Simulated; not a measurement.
CH$_{6}$ClNSi: geometry relaxation

- system: CH$_{6}$ClNSi
- method: RKS PBE0-D4/def2-TZVP

The geometry is a transition state displaced along its imaginary mode. The reaction was set up to form Si1–H3 and Si1–N4 and to break H3–N4 (atoms counted from 1 in the order of the input); sticks are drawn by distance alone. Figures and captions count atoms from 1; the log counts them from 0 in places.

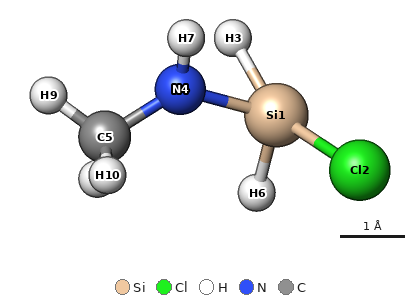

*The structure as given in the input (ball-and-stick view, seen at a tilt; atoms are numbered from 1 in the order of the input).*

### Key numbers

```json
{"quantity": "outcome", "value": "converged"}
{"quantity": "total energy", "value": "−23018.3812 eV"}
{"quantity": "mean-field energy", "value": "−23018.2058 eV"}
{"quantity": "dispersion energy", "value": "−0.1754 eV"}
{"quantity": "SCF solution under orbital rotations", "value": "stable"}
{"quantity": "largest force (length of the vector) at the end", "value": "0.001 eV/Å"}
{"quantity": "dipole moment", "value": "2.23 D"}
{"quantity": "hardware", "value": "4 threads of Arm Neoverse V1, 23 GiB of memory available, shared host"}
{"quantity": "wall time", "value": "36 s (CPU time 2.2 min)"}
{"quantity": "peak memory", "value": "0.4 GiB"}
```

### Input file
```yaml
crystal:
  periodic: [false, false, false]
  atoms:
    - {symbol: Si, position_ang: [-0.585353, 0.114816, -1.425752]}
    - {symbol: Cl, position_ang: [0.988803, 0.081308, -2.800265]}
    - {symbol: H, position_ang: [-1.617581, 0.862842, -0.588956]}
    - {symbol: N, position_ang: [-0.059849, 0.533194, 0.159584]}
    - {symbol: C, position_ang: [0.414899, -0.263011, 1.229744]}
    - {symbol: H, position_ang: [-0.869326, -1.377304, -1.335568]}
    - {symbol: H, position_ang: [0.181522, 1.523705, 0.213952]}
    - {symbol: H, position_ang: [-0.117177, -1.226895, 1.211986]}
    - {symbol: H, position_ang: [0.204546, 0.204727, 2.204392]}
    - {symbol: H, position_ang: [1.459416, -0.453282, 1.130881]}
basis:
  gaussian: {orbitals: def2-TZVP}
hamiltonian: {xc: pbe0, dispersion: d4}
relax: {f_tol: 0.005, max_steps: 200}
```

Launched with:
```bash
dft run in.yaml --threads 4 --pin off --events-out ev --progress --plain --max-ram 9574MiB
```

### Output
```
Functional definition: PBE0
  name "PBE0"
  cite "Adamo & Barone, J. Chem. Phys. 110, 6158 (1999) doi:10.1063/1.478522"
  cite "Perdew, Burke & Ernzerhof, Phys. Rev. Lett. 77, 3865 (1996) doi:10.1103/PhysRevLett.77.3865"
  parent pbe
  parameter a = 0.25
  parameter kappa = 0.804
  parameter beta = 0.06672455060314922
  exchange = (1 - a)*pbe_x(kappa = kappa, mu = beta*pi^2/3) + a*exact_x
  correlation = pbe_c(beta = beta)
1135 factors; their error is unknown
mean field evaluation 1: about -23007.2325 eV, gradient 6.3e1 eV
mean field evaluation 2: about -22972.8967 eV, gradient 1.2e2 eV
mean field evaluation 4: about -23015.6707 eV, gradient 7.3e0 eV
mean field evaluation 8: about -23015.7836 eV, gradient 1.2e-1 eV
mean field evaluation 16: about -23015.8511 eV, gradient 2.4e-4 eV
mean field -23015.85107981 eV, -845.8169264789 hartree, gradient 2.2e-5 eV, S^2 0.000000; 0 other end points of the search recorded, 0 dependent functions left out
the calculation of the forces begins
reference -23015.85111112 eV, -845.8169276295 hartree; 25, 25 occupied and 147, 147 virtual orbitals, 1135 factors
relax step   1: F+E_penalty+E_count = -23016.02526717 eV  Δ(F+E_penalty+E_count) = +0.000e0 eV  max|allowed force component| = 2.161e0 eV/Å  Δτ_max = 0.0000 Å  (29 SCF iters, accepted)
these checks for a lower state are left out or cut short: starts, cluster_reference, orbital_swaps, neighbouring_geometries, increment
1135 factors; their error is unknown
mean field -23016.57742586 eV, -845.8436192038 hartree, gradient 1.2e-5 eV, S^2 0.000000; 0 other end points of the search recorded, 0 dependent functions left out
[... from here on the field's lines of each further geometry are left out, up to the last ...]
relax step   2: F+E_penalty+E_count = -23016.75073509 eV  Δ(F+E_penalty+E_count) = -7.255e-1 eV  max|allowed force component| = 2.434e0 eV/Å  Δτ_max = 0.1994 Å  (31 SCF iters, accepted)
relax step   3: F+E_penalty+E_count = -23017.37701894 eV  Δ(F+E_penalty+E_count) = -6.263e-1 eV  max|allowed force component| = 2.098e0 eV/Å  Δτ_max = 0.1951 Å  (30 SCF iters, accepted)
relax step   4: F+E_penalty+E_count = -23017.84352435 eV  Δ(F+E_penalty+E_count) = -4.665e-1 eV  max|allowed force component| = 1.526e0 eV/Å  Δτ_max = 0.1999 Å  (29 SCF iters, accepted)
relax step   5: F+E_penalty+E_count = -23018.15340864 eV  Δ(F+E_penalty+E_count) = -3.099e-1 eV  max|allowed force component| = 8.177e-1 eV/Å  Δτ_max = 0.1949 Å  (30 SCF iters, accepted)
relax step   6: F+E_penalty+E_count = -23018.30904601 eV  Δ(F+E_penalty+E_count) = -1.556e-1 eV  max|allowed force component| = 3.116e-1 eV/Å  Δτ_max = 0.2000 Å  (27 SCF iters, accepted)
relax step   7: F+E_penalty+E_count = -23018.36716910 eV  Δ(F+E_penalty+E_count) = -5.812e-2 eV  max|allowed force component| = 3.475e-1 eV/Å  Δτ_max = 0.1780 Å  (28 SCF iters, accepted)
relax step   8: F+E_penalty+E_count = -23018.37693971 eV  Δ(F+E_penalty+E_count) = -9.771e-3 eV  max|allowed force component| = 1.139e-1 eV/Å  Δτ_max = 0.0749 Å  (30 SCF iters, accepted)
relax step   9: F+E_penalty+E_count = -23018.38067351 eV  Δ(F+E_penalty+E_count) = -3.734e-3 eV  max|allowed force component| = 4.372e-2 eV/Å  Δτ_max = 0.0768 Å  (29 SCF iters, accepted)
relax step  10: F+E_penalty+E_count = -23018.38070517 eV  Δ(F+E_penalty+E_count) = -3.166e-5 eV  max|allowed force component| = 6.464e-2 eV/Å  Δτ_max = 0.0363 Å  (31 SCF iters, accepted)
relax step  11: F+E_penalty+E_count = -23018.38111786 eV  Δ(F+E_penalty+E_count) = -4.127e-4 eV  max|allowed force component| = 2.005e-2 eV/Å  Δτ_max = 0.0130 Å  (31 SCF iters, accepted)
relax step  12: F+E_penalty+E_count = -23018.38117071 eV  Δ(F+E_penalty+E_count) = -5.285e-5 eV  max|allowed force component| = 8.302e-3 eV/Å  Δτ_max = 0.0071 Å  (31 SCF iters, accepted)
the calculation of the forces begins
reference -23018.20579848 eV, -845.9034607937 hartree; 25, 25 occupied and 147, 147 virtual orbitals, 1135 factors
relax step  13: F+E_penalty+E_count = -23018.38118023 eV  Δ(F+E_penalty+E_count) = -9.521e-6 eV  max|allowed force component| = 8.166e-4 eV/Å  Δτ_max = 0.0013 Å  (32 SCF iters, accepted)
```

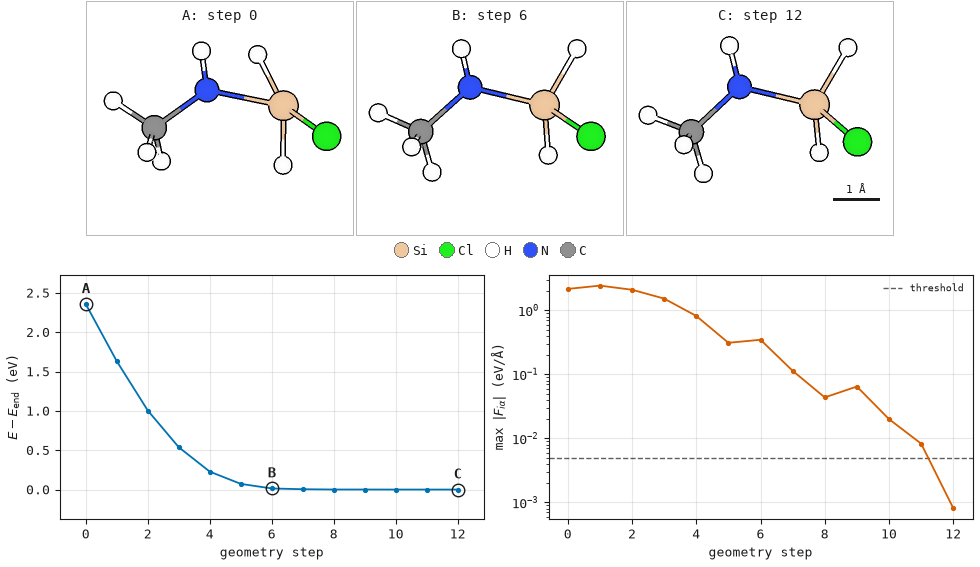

*Frames of the relaxation (ball-and-stick view, seen at a tilt) above the curves, on which the letters mark them (the first geometry is step 0 here and step 1 in the log).*

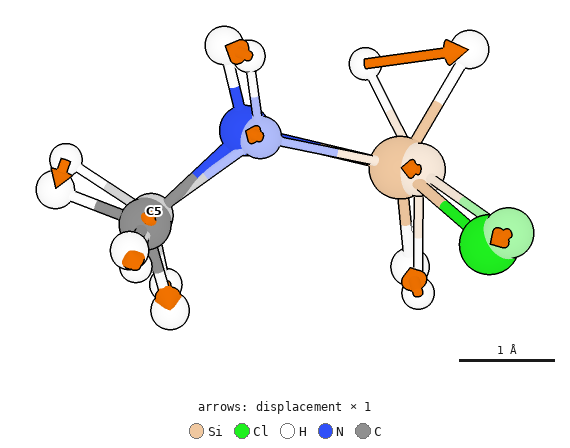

*Start (faint) and end (solid) with the displacements as orange arrows, at true length (ball-and-stick view, seen at a tilt). The two geometries are laid on each other by the best rigid fit.*

The atom that moves furthest after the best rigid fit is H3 (1.19 Å). Largest moves by element: H 1.19 Å, Cl 0.31 Å, N 0.23 Å, Si 0.23 Å, C 0.16 Å. Among the contacts that change: Si1–H3 1.525 → 1.479 Å, N4–C5 1.416 → 1.449 Å, C5–H10 1.066 → 1.096 Å, Si1–N4 1.722 → 1.697 Å. Among the angles that change: Cl2–Si1–H3 151.5° → 106.4°, H3–Si1–N4 65.3° → 108.1°, Si1–N4–C5 131.4° → 123.9°. After 12 geometry steps the energy has fallen by 2.356 eV. Largest force component: 2.2 eV/Å at the start, 0.00082 eV/Å at the end. (Atoms are counted from 1 in the order of the input.)

```
1135 factors; their error is unknown
mean field -23018.20576639 eV, -845.9034596147 hartree, gradient 2.2e-5 eV, S^2 0.000000; 1 other end points of the search recorded, 0 dependent functions left out
the calculation of the forces begins
reference -23018.20579848 eV, -845.9034607937 hartree; 25, 25 occupied and 147, 147 virtual orbitals, 1135 factors
Total energy: -23018.38121231 eV, -845.9099071332 hartree
Atom 0 at    -0.663392     0.095722    -1.202975 Å, force     0.000182    -0.000447    -0.000192 eV/Å
Atom 1 at     0.880127    -0.102279    -2.575039 Å, force     0.000284     0.000341    -0.000648 eV/Å
Atom 2 at    -1.558818     1.148105    -1.729670 Å, force    -0.000223     0.000438    -0.000581 eV/Å
Atom 3 at    -0.175832     0.549426     0.358045 Å, force     0.000010    -0.000141     0.000817 eV/Å
Atom 4 at     0.571867    -0.310791     1.253545 Å, force     0.000033     0.000414     0.000523 eV/Å
Atom 5 at    -1.290126    -1.242765    -1.136105 Å, force    -0.000386    -0.000341     0.000357 eV/Å
Atom 6 at    -0.048737     1.532568     0.541850 Å, force     0.000200    -0.000217     0.000044 eV/Å
Atom 7 at     0.312170    -1.353654     1.056729 Å, force     0.000190     0.000303    -0.000056 eV/Å
Atom 8 at     0.315348    -0.103106     2.295743 Å, force     0.000082    -0.000140    -0.000217 eV/Å
Atom 9 at     1.657293    -0.213125     1.137876 Å, force    -0.000373    -0.000211    -0.000047 eV/Å
Dipole moment:    -0.052050     0.129758     0.441787 e Å
```

### Trajectory as extended XYZ (Å, eV, eV/Å), 13 frames, from step=1 to step=13
```
10
Properties=species:S:1:pos:R:3:forces:R:3 step=1 energy=-23016.02527
Si   -0.5854    0.1148   -1.4258   -0.0735  -1.4016   1.0447
Cl    0.9888    0.0813   -2.8003   -0.3914   0.4046  -0.1680
H    -1.6176    0.8628   -0.5890   -1.0409   0.7330  -2.1613
N    -0.0598    0.5332    0.1596    0.8034   0.7604   0.4072
C     0.4149   -0.2630    1.2297   -0.3836  -0.5214   0.6016
H    -0.8693   -1.3773   -1.3356   -0.1403   0.6087  -0.1207
H     0.1815    1.5237    0.2140   -0.2617  -0.3524   0.2980
H    -0.1172   -1.2269    1.2120    0.2116   0.2130   0.0627
H     0.2045    0.2047    2.2044    0.1391  -0.1052  -0.2418
H     1.4594   -0.4533    1.1309    1.1374  -0.3390   0.2776
10
Properties=species:S:1:pos:R:3:forces:R:3 step=2 energy=-23016.75074
Si   -0.5754    0.0736   -1.3882   -0.0914  -0.2000   1.8329
Cl    0.9522    0.1141   -2.8146   -0.5798   0.3473  -0.0478
H    -1.6862    0.9289   -0.7641   -0.4925   0.2298  -2.4340
N    -0.0374    0.5289    0.1858    0.5568   0.2189  -0.1414
C     0.4441   -0.2767    1.2536    0.0254  -0.2953   0.1959
H    -0.8955   -1.3819   -1.3301   -0.1784   0.2181  -0.1064
H     0.1687    1.5210    0.2474   -0.1348  -0.2343   0.2813
H    -0.0963   -1.2300    1.2270    0.1905   0.0253   0.1189
H     0.2210    0.1957    2.2158    0.1489  -0.0894  -0.0048
H     1.5047   -0.4735    1.1674    0.5553  -0.2204   0.3055
10
Properties=species:S:1:pos:R:3:forces:R:3 step=3 energy=-23017.37702
Si   -0.5691    0.0509   -1.3313   -0.2637   0.5822   1.5075
Cl    0.8994    0.1416   -2.8161   -0.6005   0.3091   0.0538
H    -1.7446    0.9632   -0.9470    0.0709  -0.1538  -2.0979
N    -0.0057    0.5334    0.2134    0.1504  -0.4698  -0.5632
C     0.4687   -0.2884    1.2736    0.2342  -0.1374   0.0905
H    -0.9124   -1.3799   -1.3321   -0.1969  -0.0968   0.0359
H     0.1702    1.5168    0.2782    0.0486   0.3036   0.3449
H    -0.0812   -1.2326    1.2377    0.1775  -0.0782   0.1371
H     0.2363    0.1871    2.2270    0.1658  -0.1027   0.1850
H     1.5383   -0.4918    1.1967    0.2138  -0.1561   0.3065
10
Properties=species:S:1:pos:R:3:forces:R:3 step=4 energy=-23017.84352
Si   -0.5681    0.0504   -1.3062   -0.5240   0.6191   1.0613
Cl    0.8449    0.1499   -2.8201   -0.3598   0.2318  -0.0332
H    -1.7362    1.0129   -1.1405    0.2984  -0.2544  -1.5263
N    -0.0006    0.5175    0.2271    0.1549  -0.2712  -0.3125
C     0.4963   -0.2999    1.2894    0.1569  -0.1000   0.1286
H    -0.9739   -1.3616   -1.3053   -0.1281  -0.1543   0.0415
H     0.1370    1.5087    0.3156    0.0444   0.1231   0.3020
H    -0.0153   -1.2656    1.2485    0.1607  -0.0488   0.0716
H     0.2385    0.1557    2.2476    0.1220  -0.0759   0.1184
H     1.5774   -0.4679    1.2439    0.0747  -0.0693   0.1485
10
Properties=species:S:1:pos:R:3:forces:R:3 step=5 energy=-23018.15341
Si   -0.5825    0.0544   -1.2709   -0.6103   0.5010   0.3292
Cl    0.7844    0.1801   -2.8172   -0.1525   0.1510  -0.0699
H    -1.7366    1.0358   -1.3340    0.4382  -0.3704  -0.8177
N     0.0099    0.5089    0.2439    0.0645   0.0676  -0.1100
C     0.5158   -0.3100    1.3065    0.0607  -0.1089   0.1480
H    -0.9957   -1.3597   -1.2827   -0.1007  -0.0859   0.1143
H     0.1323    1.5034    0.3524    0.0570  -0.0190   0.2323
H     0.0148   -1.2808    1.2649    0.1412  -0.0478   0.0571
H     0.2581    0.1397    2.2687    0.0915  -0.0751   0.0662
H     1.5994   -0.4719    1.2685    0.0103  -0.0126   0.0504
10
Properties=species:S:1:pos:R:3:forces:R:3 step=6 energy=-23018.30905
Si   -0.6214    0.0730   -1.2449   -0.3116   0.2341   0.0823
Cl    0.8055    0.1150   -2.7349   -0.0167   0.0476  -0.1895
H    -1.6950    1.0820   -1.5241    0.2794  -0.2758  -0.3086
N    -0.0309    0.5240    0.2692   -0.0609   0.0658   0.1075
C     0.5421   -0.3156    1.2889   -0.0428  -0.1015   0.1762
H    -1.0891   -1.3286   -1.2003   -0.0749   0.0016   0.0367
H     0.0723    1.5136    0.4192    0.0733   0.0492   0.1448
H     0.1128   -1.3180    1.2056    0.1072  -0.0090   0.0013
H     0.2693    0.0597    2.2806    0.0726  -0.0433  -0.0149
H     1.6344   -0.4048    1.2407   -0.0256   0.0311  -0.0357
10
Properties=species:S:1:pos:R:3:forces:R:3 step=7 energy=-23018.36717
Si   -0.6517    0.0915   -1.2074   -0.3475  -0.0170  -0.1893
Cl    0.8328    0.0197   -2.6376    0.1572  -0.0223  -0.1381
H    -1.6340    1.0925   -1.6910    0.0757  -0.0378   0.0018
N    -0.1444    0.5515    0.3363    0.2875  -0.0011   0.3135
C     0.5497   -0.3131    1.2729   -0.0624  -0.1436   0.0831
H    -1.2095   -1.2781   -1.1401    0.0147   0.0102   0.0476
H     0.0959    1.5209    0.4670   -0.0921   0.1277   0.0074
H     0.2448   -1.3500    1.1016    0.0431   0.0550   0.0013
H     0.2717   -0.0649    2.3030    0.0232  -0.0027  -0.0558
H     1.6446   -0.2700    1.1954   -0.0994   0.0316  -0.0715
10
Properties=species:S:1:pos:R:3:forces:R:3 step=8 energy=-23018.37694
Si   -0.6642    0.0932   -1.2038   -0.0521   0.0639   0.0559
Cl    0.8634   -0.0304   -2.5913    0.0839  -0.0315  -0.1139
H    -1.6053    1.1129   -1.7191    0.0212  -0.0080   0.0120
N    -0.1558    0.5560    0.3489   -0.0474  -0.0990  -0.0252
C     0.5577   -0.3163    1.2606    0.0297   0.0564   0.0534
H    -1.2475   -1.2639   -1.1321   -0.0048  -0.0050   0.0279
H     0.0367    1.5329    0.5025   -0.0339   0.0551   0.0192
H     0.2732   -1.3554    1.0817   -0.0082   0.0088  -0.0424
H     0.2952   -0.0846    2.2965    0.0171  -0.0087   0.0095
H     1.6465   -0.2442    1.1559   -0.0056  -0.0319   0.0035
10
Properties=species:S:1:pos:R:3:forces:R:3 step=9 energy=-23018.38067
Si   -0.6645    0.0957   -1.2054   -0.0051  -0.0257   0.0288
Cl    0.8824   -0.0809   -2.5735    0.0140  -0.0106  -0.0339
H    -1.5694    1.1416   -1.7288    0.0056   0.0058   0.0028
N    -0.1760    0.5450    0.3566    0.0034   0.0431   0.0130
C     0.5702   -0.3119    1.2564   -0.0357  -0.0437  -0.0143
H    -1.2836   -1.2461   -1.1384    0.0008  -0.0072  -0.0108
H    -0.0349    1.5280    0.5298   -0.0066   0.0220   0.0169
H     0.2994   -1.3543    1.0696    0.0148   0.0139   0.0133
H     0.3208   -0.0921    2.2978   -0.0061  -0.0011  -0.0027
H     1.6555   -0.2247    1.1358    0.0150   0.0034  -0.0129
10
Properties=species:S:1:pos:R:3:forces:R:3 step=10 energy=-23018.38070
Si   -0.6632    0.0933   -1.2029   -0.0050   0.0646   0.0167
Cl    0.8845   -0.1106   -2.5694    0.0023  -0.0061   0.0087
H    -1.5492    1.1526   -1.7319   -0.0078  -0.0064  -0.0046
N    -0.1816    0.5498    0.3606    0.0100  -0.0492  -0.0040
C     0.5736   -0.3109    1.2511    0.0132   0.0560   0.0155
H    -1.2997   -1.2409   -1.1429    0.0104  -0.0005   0.0107
H    -0.0626    1.5333    0.5526   -0.0056  -0.0459  -0.0310
H     0.3166   -1.3551    1.0608   -0.0171  -0.0055  -0.0272
H     0.3234   -0.1016    2.2942    0.0045  -0.0006   0.0094
H     1.6581   -0.2096    1.1278   -0.0049  -0.0064   0.0058
10
Properties=species:S:1:pos:R:3:forces:R:3 step=11 energy=-23018.38112
Si   -0.6637    0.0974   -1.2028    0.0008  -0.0200   0.0099
Cl    0.8817   -0.1094   -2.5713    0.0017   0.0108  -0.0041
H    -1.5584    1.1498   -1.7306    0.0047   0.0032  -0.0035
N    -0.1775    0.5504    0.3589    0.0010  -0.0097  -0.0012
C     0.5724   -0.3104    1.2523   -0.0013  -0.0032  -0.0009
H    -1.2907   -1.2408   -1.1359   -0.0077   0.0005   0.0011
H    -0.0522    1.5330    0.5449    0.0018   0.0131   0.0009
H     0.3148   -1.3534    1.0533   -0.0009   0.0028   0.0000
H     0.3160   -0.1058    2.2953    0.0014   0.0013  -0.0043
H     1.6576   -0.2106    1.1359   -0.0015   0.0013   0.0021
10
Properties=species:S:1:pos:R:3:forces:R:3 step=12 energy=-23018.38117
Si   -0.6636    0.0952   -1.2027    0.0019   0.0075   0.0000
Cl    0.8805   -0.1030   -2.5741    0.0002  -0.0011  -0.0011
H    -1.5581    1.1483   -1.7293   -0.0026  -0.0002  -0.0026
N    -0.1760    0.5497    0.3582   -0.0003   0.0008   0.0011
C     0.5720   -0.3107    1.2532   -0.0007   0.0015   0.0024
H    -1.2910   -1.2432   -1.1366    0.0013   0.0021   0.0028
H    -0.0491    1.5330    0.5425   -0.0020  -0.0083  -0.0046
H     0.3125   -1.3535    1.0559    0.0011   0.0003   0.0010
H     0.3154   -0.1033    2.2954    0.0004  -0.0015   0.0015
H     1.6573   -0.2125    1.1375    0.0009  -0.0010  -0.0003
10
Properties=species:S:1:pos:R:3:forces:R:3 step=13 energy=-23018.38118
Si   -0.6634    0.0957   -1.2030    0.0002  -0.0004  -0.0002
Cl    0.8801   -0.1023   -2.5750    0.0003   0.0003  -0.0006
H    -1.5588    1.1481   -1.7297   -0.0002   0.0004  -0.0006
N    -0.1758    0.5494    0.3580    0.0000  -0.0001   0.0008
C     0.5719   -0.3108    1.2535    0.0000   0.0004   0.0005
H    -1.2901   -1.2428   -1.1361   -0.0004  -0.0003   0.0004
H    -0.0487    1.5326    0.5419    0.0002  -0.0002   0.0000
H     0.3122   -1.3537    1.0567    0.0002   0.0003  -0.0001
H     0.3153   -0.1031    2.2957    0.0001  -0.0001  -0.0002
H     1.6573   -0.2131    1.1379   -0.0004  -0.0002   0.0000
```

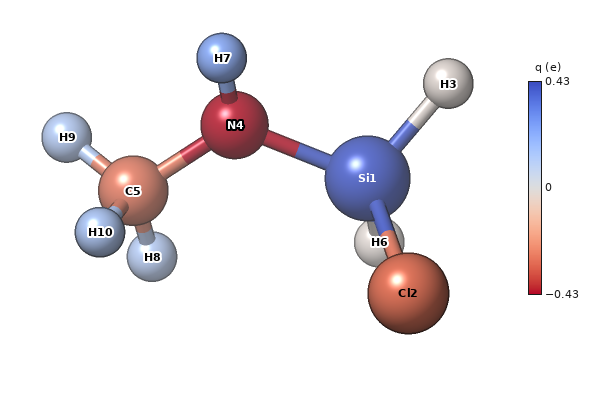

*Mulliken charges, as the colour of each atom (ball-and-stick view, seen at a tilt; atoms are numbered from 1 in the order of the input).*

By element: Si +0.40, Cl −0.28, H −0.02 to +0.22, N −0.41 and C −0.28 e.
